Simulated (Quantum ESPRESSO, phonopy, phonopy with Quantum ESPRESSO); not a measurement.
# BAs (F-43m): a volume series of phonon spectra, part 8 of 8

Aim: how the vibrations of BAs shift with volume, and the expansion that follows.

What experiment has found for this phase:
- volume expansion coefficient 11.55 1e-6/K near room temperature (given in “Basic Physical Properties of Cubic Boron Arsenide (three times its linear coefficient)”, 2019, arxiv:1911.11281)
- volume expansion coefficient 10.8 1e-6/K near room temperature (given in “Thermal expansion coefficients of high thermal conducting BAs and BP materials (three times its linear coefficient)”, 2019, arxiv:1906.04101)

Quantum ESPRESSO 7.5; DFT LDA, scalar-relativistic, plane waves, GBRV ultrasoft pseudopotentials.

So far. Step 24 (Phonons, V/V0 0.97): No mode is imaginary beyond numerical noise along the path. The highest zone-centre mode (no LO–TO term) moved by +3.2 % for a volume change of -3.0 %. Step 24 (Phonons, V/V0 0.97): The time given is that of the 2 pw.x runs on displaced cells behind this step, not all of which are shown.

**25. Self-consistent run, V/V0 1.05**

A tight ground state at this cell gives the energy and pressure of this member.

This step: DFT LDA, scalar-relativistic, plane waves, GBRV ultrasoft pseudopotentials (Quantum ESPRESSO 7.5).

System of this step: BAs. Symmetry: F-43m, No. 216, cubic system. Conventional cell: a = 4.820 Å, b = 4.820 Å, c = 4.820 Å, α = 90.00°, β = 90.00°, γ = 90.00°. B has 4 As at 2.09 Å nearest. Nearest to As lie 4 B at 2.09 Å. Farther neighbours are not listed.

scf.in reads:

```
&CONTROL
  calculation = 'scf'
  prefix      = 'x'
  outdir      = './tmp'
  pseudo_dir  = './pseudo'
  tprnfor     = .true.
  tstress     = .true.
/
&SYSTEM
  ibrav       = 0
  nat         = 2
  ntyp        = 2
  ecutwfc     = 30.0
  ecutrho     = 180.0
  occupations = 'fixed'
  nbnd        = 6
/
&ELECTRONS
  conv_thr         = 1.0d-12
  mixing_beta      = 0.7
  electron_maxstep = 100
/
ATOMIC_SPECIES
 B      10.8100  B.upf
 As     74.9216  As.upf
CELL_PARAMETERS angstrom
     0.000000000    2.410140909    2.410140909
     2.410140909    0.000000000    2.410140909
     2.410140909    2.410140909    0.000000000
ATOMIC_POSITIONS crystal
 B      0.000000000   0.000000000   0.000000000
 As     0.250000000   0.250000000   0.250000000
K_POINTS automatic
 12 12 12 0 0 0
```

On the command line:

```bash
OMP_NUM_THREADS=1 mpirun -n 8 pw.x -nk 8 -in scf.in > scf.out
```

The program printed:

```text
[banner, memory and clock lines left out]
Program PWSCF v.7.5

     Message from routine setup:
     using ibrav=0 with symmetry is DISCOURAGED, use correct ibrav instead

     G-vector sticks info

     bravais-lattice index     =            0
     lattice parameter (alat)  =       6.4410  a.u.
     unit-cell volume          =     188.9530 (a.u.)^3
     number of atoms/cell      =            2
     number of atomic types    =            2
     number of electrons       =         8.00
[...]
atom    2 type  2   force =    -0.00000000    0.00000000   -0.00000000

     Total force =     0.000000     Total SCF correction =     0.000000

     Computing stress (Cartesian axis) and pressure

          total   stress  (Ry/bohr**3)                   (kbar)     P=      -66.24
[...]
0.00000000  -0.00045027   0.00000000            0.00      -66.24        0.00
   0.00000000   0.00000000  -0.00045027            0.00        0.00      -66.24

     XML data file, charge density, pseudopotentials, collected wavefunctions
[key lines of the parts left out:]
!    total energy              =     -46.18902729 Ry
convergence has been achieved in  11 iterations
```

Run time: 1.8 s. Hardware: 8 MPI ranks of Arm Neoverse V1, shared host.

The run ends at a pressure of -6.62 GPa.

**26. Born charges and dielectric tensor**

In a polar crystal the Born charges and ε∞ give the long-range dipole term that a finite supercell misses.

ph.in reads:

```
phonons
&INPUTPH
  prefix = 'x'
  outdir = './tmp'
  fildyn = 'x.dyn'
  tr2_ph = 1.0d-18
  epsil  = .true.
/
0.000000000 0.000000000 0.000000000
```

scf.in is that of step 25.

On the command line:

```bash
OMP_NUM_THREADS=1 mpirun -n 8 ph.x -nk 8 -in ph.in > ph.out
```

The program printed:

```text
[banner, memory and clock lines left out]
Program PHONON v.7.5

     ./tmp/x.save/

     IMPORTANT: XC functional enforced from input :
     Exchange-correlation= PZ
                           (   1   1   0   0   0   0   0)
     Any further DFT definition will be discarded
     Please, verify this is what you really want

     G-vector sticks info

     Reading collected, re-writing distributed wavefunctions in ./tmp/

     Number and degeneracy of irreps per q-point
       N         xq(1)         xq(2)         xq(3)   N irreps
[...]
freq (    1) =      -0.291857 [THz] =      -9.735311 [cm-1]
     freq (    2) =      -0.291857 [THz] =      -9.735311 [cm-1]
     freq (    3) =      -0.291857 [THz] =      -9.735311 [cm-1]
     freq (    4) =      20.065655 [THz] =     669.318195 [cm-1]
     freq (    5) =      20.065655 [THz] =     669.318195 [cm-1]
     freq (    6) =      20.065655 [THz] =     669.318195 [cm-1]
 **************************************************************************

     Mode symmetry, T_d (-43m)  point group:

     freq (   1-   3) =         -9.7  [cm-1]   --> T_2  G_15 P_4   I+R
     freq (   4-   6) =        669.3  [cm-1]   --> T_2  G_15 P_4   I+R
```

Run time: 15 s. Hardware: 8 MPI ranks; 2 min of CPU time.

ε∞:

```
9.91 0.00 0.00
0.00 9.91 0.00
0.00 0.00 9.91
```

The Born charges sum to zero within 8.2e-4 e; the rest is removed before use. Acoustic frequencies in this log differ from zero by the error of the sum rule, which ph.x does not impose.

**27. A displaced supercell**

One atom (for the harmonic constants) or a pair of atoms (for the cubic ones) is moved by a few hundredths of an ångström; the forces on all atoms give a column of force constants. The threshold is tight because the forces are small.

System of this step: BAs. The cell holds 54 atoms: 27 B and 27 As. Its edges and angles: a = 10.225 Å, b = 10.225 Å, c = 10.225 Å, α = 60.0°, β = 60.0°, γ = 60.0°. It derives from BAs, repeated 3×3×3.

disp-00001.in reads:

```
&CONTROL
  calculation = 'scf'
  prefix      = 'x'
  outdir      = './tmp'
  pseudo_dir  = './pseudo'
  tprnfor     = .true.
  disk_io     = 'none'
/
&SYSTEM
  ibrav       = 0
  nat         = 54
  ntyp        = 2
  ecutwfc     = 30.0
  ecutrho     = 180.0
  occupations = 'fixed'
  nbnd        = 110
/
&ELECTRONS
  conv_thr         = 1.0d-11
  mixing_beta      = 0.7
  electron_maxstep = 100
/
ATOMIC_SPECIES
 B      10.8100  B.upf
 As     74.9216  As.upf
CELL_PARAMETERS angstrom
     0.000000000    7.230422728    7.230422728
     7.230422728    0.000000000    7.230422728
     7.230422728    7.230422728    0.000000000
ATOMIC_POSITIONS crystal
 B      0.001955921   0.000000000   0.000000000
 B      0.333333333   0.000000000   0.000000000
 B      0.666666667   0.000000000   0.000000000
 B      0.000000000   0.333333333   0.000000000
 B      0.333333333   0.333333333   0.000000000
 B      0.666666667   0.333333333   0.000000000
 B      0.000000000   0.666666667   0.000000000
 B      0.333333333   0.666666667   0.000000000
 B      0.666666667   0.666666667   0.000000000
 B      0.000000000   0.000000000   0.333333333
 B      0.333333333   0.000000000   0.333333333
 B      0.666666667   0.000000000   0.333333333
 B      0.000000000   0.333333333   0.333333333
 B      0.333333333   0.333333333   0.333333333
 B      0.666666667   0.333333333   0.333333333
 B      0.000000000   0.666666667   0.333333333
 B      0.333333333   0.666666667   0.333333333
 B      0.666666667   0.666666667   0.333333333
 B      0.000000000   0.000000000   0.666666667
 B      0.333333333   0.000000000   0.666666667
 B      0.666666667   0.000000000   0.666666667
 B      0.000000000   0.333333333   0.666666667
 B      0.333333333   0.333333333   0.666666667
 B      0.666666667   0.333333333   0.666666667
 B      0.000000000   0.666666667   0.666666667
 B      0.333333333   0.666666667   0.666666667
 B      0.666666667   0.666666667   0.666666667
 As     0.083333333   0.083333333   0.083333333
 As     0.416666667   0.083333333   0.083333333
 As     0.750000000   0.083333333   0.083333333
 As     0.083333333   0.416666667   0.083333333
 As     0.416666667   0.416666667   0.083333333
 As     0.750000000   0.416666667   0.083333333
 As     0.083333333   0.750000000   0.083333333
 As     0.416666667   0.750000000   0.083333333
 As     0.750000000   0.750000000   0.083333333
 As     0.083333333   0.083333333   0.416666667
 As     0.416666667   0.083333333   0.416666667
 As     0.750000000   0.083333333   0.416666667
 As     0.083333333   0.416666667   0.416666667
 As     0.416666667   0.416666667   0.416666667
 As     0.750000000   0.416666667   0.416666667
 As     0.083333333   0.750000000   0.416666667
 As     0.416666667   0.750000000   0.416666667
 As     0.750000000   0.750000000   0.416666667
 As     0.083333333   0.083333333   0.750000000
 As     0.416666667   0.083333333   0.750000000
 As     0.750000000   0.083333333   0.750000000
 As     0.083333333   0.416666667   0.750000000
 As     0.416666667   0.416666667   0.750000000
 As     0.750000000   0.416666667   0.750000000
 As     0.083333333   0.750000000   0.750000000
 As     0.416666667   0.750000000   0.750000000
 As     0.750000000   0.750000000   0.750000000
K_POINTS automatic
 3 3 3 0 0 0
```

On the command line:

```bash
OMP_NUM_THREADS=1 mpirun -n 4 pw.x -nk 4 -in disp-00001.in > disp-00001.out
```

The program printed:

```text
[banner, memory and clock lines left out]
Program PWSCF v.7.5

     Message from routine setup:
     using ibrav=0 with symmetry is DISCOURAGED, use correct ibrav instead

     G-vector sticks info

     bravais-lattice index     =            0
     lattice parameter (alat)  =      19.3231  a.u.
     unit-cell volume          =    5101.7323 (a.u.)^3
     number of atoms/cell      =           54
     number of atomic types    =            2
     number of electrons       =       216.00
[...]
atom    1 type  1   force =    -0.00031658   -0.00851273   -0.00851273
     atom    2 type  1   force =     0.00020103    0.00027475    0.00027475
     atom    3 type  1   force =    -0.00019665    0.00026121    0.00026121
[...]
atom   53 type  2   force =     0.00007463   -0.00000896   -0.00000896
     atom   54 type  2   force =     0.00000007   -0.00002338   -0.00002338

     Total force =     0.014140     Total SCF correction =     0.000001
     Message from routine punch:
     Nothing written, as per user request (disk_io='none')
[key lines of the parts left out:]
!    total energy              =   -1247.10184463 Ry
convergence has been achieved in  18 iterations
```

Wall time 9.3 min (4 MPI ranks); 37 min of CPU time.

**28. Phonons, V/V0 1.05**

This step: DFT LDA, scalar-relativistic, plane waves, GBRV ultrasoft pseudopotentials (phonopy with Quantum ESPRESSO 4.10.0 / 7.5).

It took 9.3 min on 8 threads.

No mode is imaginary beyond numerical noise along the path. The highest zone-centre mode (no LO–TO term) moved by -4.9 % for a volume change of +5.0 %.

The time given is that of the 2 pw.x runs on displaced cells behind this step, not all of which are shown.

**29. How the modes move with volume**

This step: DFT LDA, scalar-relativistic, plane waves, GBRV ultrasoft pseudopotentials (phonopy 4.10.0).

Numbers from this step:

- share of modes with a negative Grüneisen parameter: 0.017

Mean Grüneisen, by row:

```
T (K)  heat-capacity-weighted mean  root mean square
   50                        0.299             0.424
  100                        0.441             0.579
  200                        0.644             0.789
  300                        0.762             0.896
  500                        0.844             0.964
  800                        0.875             0.989
```

Mean mode Grueneisen parameter against wavenumber:

```
wavenumber (cm⁻¹)  mean mode Grueneisen parameter
               12                               -
               62                           0.327
               86                           0.244
              136                           0.145
              185                           0.291
              235                           0.705
              259                           0.893
              309                            1.05
              358                               -
              383                               -
              432                               -
              482                               -
              506                               -
              556                               -
              605                               -
              655                            1.31
              679                            1.19
              729                            1.21
```

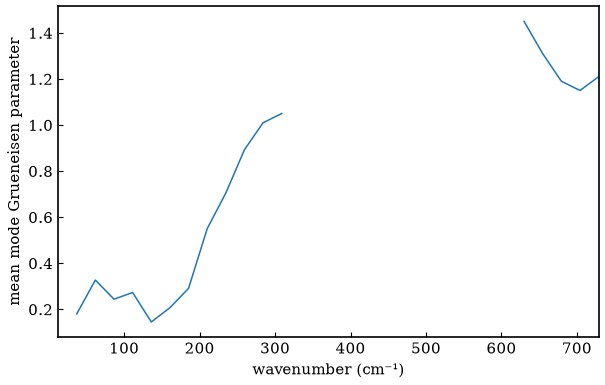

Mean mode Grueneisen parameter against wavenumber.

Volume series, by row:

```
 V/V0  V (Å³/atom)  pressure (GPa)  E - E0 (meV/atom)  gap (eV)  zero-point energy (meV/atom)  lowest on the path (cm⁻¹)  highest at Gamma without the LO-TO term (cm⁻¹)
 0.97        12.93           4.748               7.49     1.076                         85.55                          0                                           726.8
0.985        13.13            2.25              2.222      1.09                         84.13                          0                                           715.5
    1        13.33          -0.068                  0     1.105                         82.75                          0                                           704.5
1.015        13.53          -2.213              0.554     1.119                         81.39                          0                                           693.8
 1.03        13.73          -4.201              3.784     1.132                         80.06                          0                                           683.3
 1.05           14          -6.624              11.67     1.149                         78.34                          0                                           669.9
```

Optical frequency at Gamma without the LO-TO term, mode 4 against V/V0:

```
  V/V0  optical frequency at Gamma without the LO-TO term, mode 4 (cm⁻¹)
0.9700                                                               727
0.9850                                                               715
1.0000                                                               704
1.0150                                                               694
1.0300                                                               683
1.0500                                                               670
```

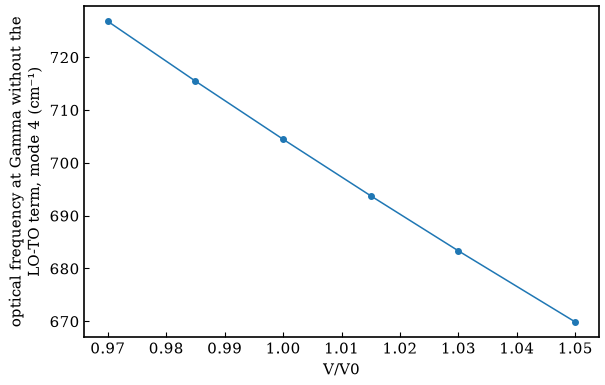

Optical frequency at Gamma without the LO-TO term, mode 4, plotted against V/V0.

Grüneisen at points, by row:

```
point  branch  frequency (cm⁻¹)  mode Grüneisen parameter
    Γ       4             704.5                      1.03
    Γ       6             708.5                      1.09
    X       1               189                      0.07
    X       3             320.4                      1.02
    X       4             632.4                      1.52
    X       6             740.5                      1.12
    U       1             185.9                      0.06
    U       2             244.4                      0.61
    U       3             291.2                         1
    U       4             636.1                      1.41
    U       5               645                      1.41
    U       6               727                      1.24
    K       1             185.9                      0.06
    K       2             244.4                      0.61
    K       3             291.2                         1
    K       4             636.1                      1.41
    K       5               645                      1.41
    K       6               727                      1.24
    L       1             137.9                     -0.13
    L       3             311.7                      1.13
    L       4             677.1                      1.23
    L       6             713.7                      1.19
    W       1             213.9                      0.49
    W       2             249.9                      0.37
    W       3             274.7                       1.1
    W       4             631.7                      1.52
    W       5             649.1                      1.25
    W       6             721.9                      1.31
```

**30. Free-energy fit**

This step gave:

| Item | Value |
| --- | --- |
| volume expansion coefficient at 300 K | 11.51 1e-6/K |
| isothermal bulk modulus at 300 K | 142.5 GPa |
| C_P at 300 K | 17.11 J/mol-atom/K |
| Grüneisen parameter at 300 K | 0.782 |

The energy (each curve on its own zero) by volume; values in meV/atom:

```
volume (Å³/atom)  static  F at 0 K  F at 300 K  F at 900 K
          12.933    7.49        11        11.7        16.0
          13.133    2.22      4.31        4.73        7.43
          13.333       0      0.71        0.88        1.88
          13.533    0.55     -0.09        -0.2       -0.94
          13.733    3.78      1.81        1.43       -1.05
          14.000    11.7      7.98        7.21        2.37
```

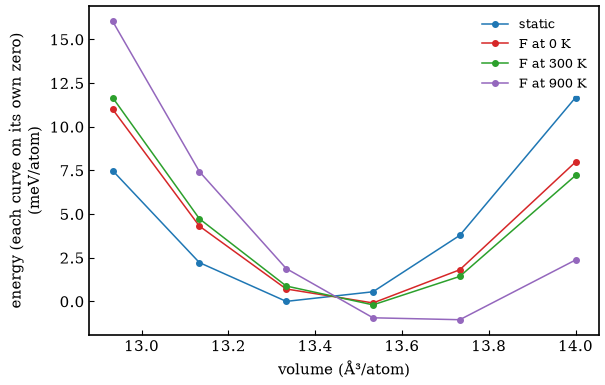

Energy (each curve on its own zero) against volume.

Phonopy-qha, vinet fit of F(V) at each temperature; no electronic free energy. Qha vinet, by row:

```
T (K)  fitted volume (Å³/atom)  alpha_V (1e-6/K)  B_T (GPa)  C_P (J/mol-atom/K)  Grueneisen
  100                    13.49              2.58      143.9                6.44      0.4653
  150                    13.49              4.84      143.7               9.865      0.5731
  200                     13.5              7.26      143.4               12.71      0.6664
  250                     13.5              9.56        143               15.15      0.7353
  300                    13.51             11.51      142.5               17.11      0.7823
  350                    13.52             13.09        142               18.64      0.8143
  400                    13.53             14.33      141.4               19.83      0.8366
  450                    13.54             15.33      140.8               20.76      0.8528
  500                    13.55             16.13      140.2               21.48      0.8649
  550                    13.56             16.78      139.6               22.06      0.8742
  600                    13.57             17.32        139               22.53      0.8815
  650                    13.58             17.78      138.3               22.91      0.8875
  700                     13.6             18.18      137.7               23.23      0.8925
  750                    13.61             18.53      137.1                23.5      0.8968
  800                    13.62             18.83      136.4               23.73      0.9004
  850                    13.63             19.11      135.8               23.92      0.9037
```

Volume expansion coefficient, phonopy-qha, Vinet against temperature:

```
temperature (K)  volume expansion coefficient, phonopy-qha, Vinet (1e-6/K)
             75                                                        1.5
            125                                                       3.69
            175                                                       6.05
            225                                                       8.45
            275                                                       10.6
            300                                                       11.5
            350                                                       13.1
            400                                                       14.3
            450                                                       15.3
            500                                                       16.1
            550                                                       16.8
            600                                                       17.3
            650                                                       17.8
            675                                                       18.0
            725                                                       18.4
            775                                                       18.7
            825                                                       19.0
            875                                                       19.2
```

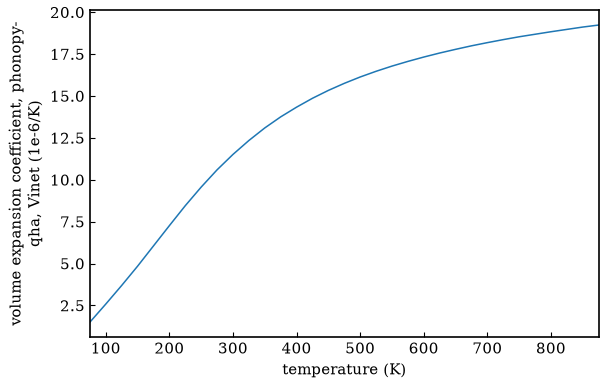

Volume expansion coefficient, phonopy-qha, Vinet against temperature.

The fit gives a volume expansion of 11.5 × 10⁻⁶/K at 300 K.

**31. Results**

```yaml
volume_expansion_coefficient_at_300_k: 11.51 1e-6/K
isothermal_bulk_modulus_at_300_k: 142.5 GPa
c_p_at_300_k: 17.11 J/mol-atom/K
grueneisen_parameter_at_300_k: 0.782
mean_mode_grueneisen_parameter_at_300_k: 0.762
```

**Reading.** Near room temperature BAs expands by 11.5 × 10⁻⁶/K in volume by LDA, with C_P = 17.1 J/(mol K) per mole of atoms and B_T = 142 GPa. C_P at room temperature is 69 % of the classical 3R an atom, so the stiffest modes are still partly frozen out. A measured volume expansion coefficient near room temperature is 11.55 1e-6/K (arxiv:1911.11281); the calculated 11.5 1e-6/K agrees within half a per cent. The heat-capacity-weighted Grüneisen parameter goes from 0.299 at 50 K to 0.875 at 800 K. Weighting γ by the density of states and each mode's heat capacity at 300 K, modes below 250 cm⁻¹ give about 23 % of the sum of γC that drives the expansion, those up to 500 cm⁻¹ 24 % and the rest 53 %. Among the labelled points γ is largest for branch 4 at X (632 cm⁻¹, 1.5) and most negative for branch 1 at L (138 cm⁻¹, -0.13).

[Logs are printed without paths, hosts, clocks, repeated set-up lines and the standing remarks that a program may print on its own settings, such as how far it seeks lower states.]

[Hosts, paths, dates, database ids (printed as entryN), source tags and the programs' standing remarks are cut or masked in the printed files.]

[A step with changed settings may run another functional than the one named; its input shows which.]

[Pressures of single members of a volume series are the stress at the run's cutoff; with an incomplete basis they can lie off −dE/dV of the same runs, and they are not shown converged.]
